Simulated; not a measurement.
# HfOs (Pm-3m): check of PAW against all-electron LAPW

How well does PAW follow the all-electron answer for HfOs (Pm-3m)? A script is to give a check of PAW against all-electron LAPW; the system is HfOs (Pm-3m).

Program: an electronic-structure code, driven from Python. The levels of theory stand in the script. These are calculated values, not measurements.

### Step 1. The system

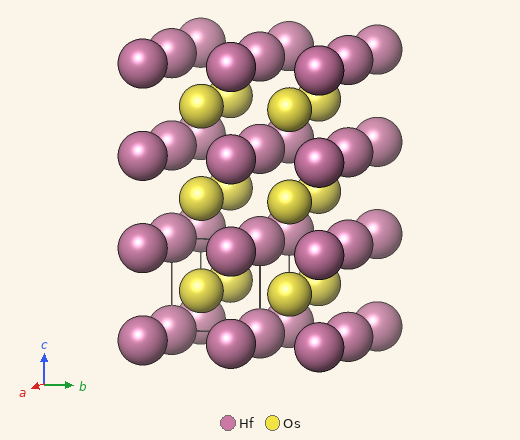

The structure that the script starts from, seen slightly off an axis (hafnium pink, osmium yellow). 2×2×3 cells are drawn. Atoms on cell faces are repeated.

No structure file is read: the coordinates are typed or built in the script.

### Step 2. The code

Contents of paw_lapw_hfos.py:

```python
"""Checking the PAW result for HfOs with LAPW."""

import dft as az
import numpy as np
import pandas as pd


def count_gap(report):
    # lowest empty less highest filled band, counting bands; zero where they overlap
    return max(report.get("gap_by_band_count_ev") or 0.0, 0.0)


def main() -> None:
    xtal = (
        az.Lattice.from_parameters(3.239, 3.239, 3.239, alpha=90.0, beta=90.0, gamma=90.0)
        .atom("Hf", [0.0, 0.0, 0.0])
        .atom("Os", [0.5, 0.5, 0.5])
    )

    calc = (
        xtal.calculation()
        .functional("PBEsol")
        .kpoints(spacing=0.22)
        .occupations("gaussian")
        .stress()
        .forces()
        .band_table()
    )
    variants = {
        "PAW": calc.pseudopotentials("paw"),
        "LAPW": calc.pseudopotentials("all_electron", lapw=True),
    }
    # totals differ by the cores that each treatment holds, so compare what does not depend on them
    rows = []
    for label, variant in variants.items():
        summary = variant.run(threads=1, pin="off").report
        levels = np.array(summary["eigenvalues_ev"][0]) - summary["fermi_energy_ev"]
        print(label, "levels at the first k-point near E_F:", np.round(levels[np.abs(levels) < 5], 3))
        rows.append((label, summary["n_electrons"], np.trace(summary["stress_gpa"]) / 3, count_gap(summary)))
    print(pd.DataFrame(rows, columns=["treatment", "electrons in bands", "P GPa", "gap by band count eV"]).round(4).to_string(index=False))


if __name__ == "__main__":
    main()
```

### Step 3. What the engine is handed

The engine receives this input (first run):

```yaml
crystal:
  lattice:
    a: 3.239
    b: 3.239
    c: 3.239
    alpha: 90.0
    beta: 90.0
    gamma: 90.0
  atoms:
    - { symbol: Hf, position: [0.0, 0.0, 0.0] }
    - { symbol: Os, position: [0.5, 0.5, 0.5] }
kpoints:
  mp_grid:
    kspacing: 0.22
hamiltonian:
  xc: pbesol
  pseudopotentials:
    kind: paw
scf:
  occupations:
    method: gaussian
output:
  forces: true
  stress: true
  eigenvalues: true
```

### Step 4. Launch

The run is started by

```
$ python paw_lapw_hfos.py
```

Standard output:

```text
DeckWarning: basis.ecutwfc = 420 eV, auto-derived from the records' recommended cutoffs: set by Hf (normal level)
PAW levels at the first k-point near E_F: [-1.413 -1.413 -1.413  2.648  2.648]
LAPW levels at the first k-point near E_F: [-1.415 -1.415 -1.415  2.649  2.649]
treatment  electrons in bands   P GPa  gap by band count eV
      PAW                42.0 -2.8011                   0.0
     LAPW                88.0 -2.7750                   0.0
```

(Warnings from the package without file and line.)

Run time: 33 s. Hardware: 1 thread of Arm Neoverse V2, shared host; peak memory 0.63 GiB.

### Step 5. What changed from run to run

The engine's inputs for the other runs:

Run 2, against run 1:

```diff
@@ -18 +18,2 @@
-    kind: paw
+    kind: all_electron
+    lapw: {}
```

### Step 6. What each run gave

From the records of these 2 runs:

| run | potentials | energy (eV/atom) | pressure (GPa) | SCF cycles | CPU time (s) |
| --- | --- | --- | --- | --- | --- |
| 1 | paw | -13425.1839 | -2.80 | 6 | 1.8 |
| 2 | all_electron | -439710.3307 | -2.77 | 10 | 30 |

Energies are free energies F = E - TS of the smeared occupations. Totals hang on method, basis and potentials, so only like runs compare.

### Step 7. Summary of results

| quantity | value |
| --- | --- |
| runs compared | 2 |
| difference in pressure | 0.03 GPa |

In words: PAW gives -2.801 GPa and LAPW -2.775 GPa, 0.026 GPa apart. They took 1.8 and 29.7 s of processor time. The computed bands are complete only to about 3.6 eV above the Fermi level. Pressure is positive in compression; the treatments may keep other shells as core, so totals and counts of electrons can differ. Spin-orbit coupling is left out, though heavy elements are present.
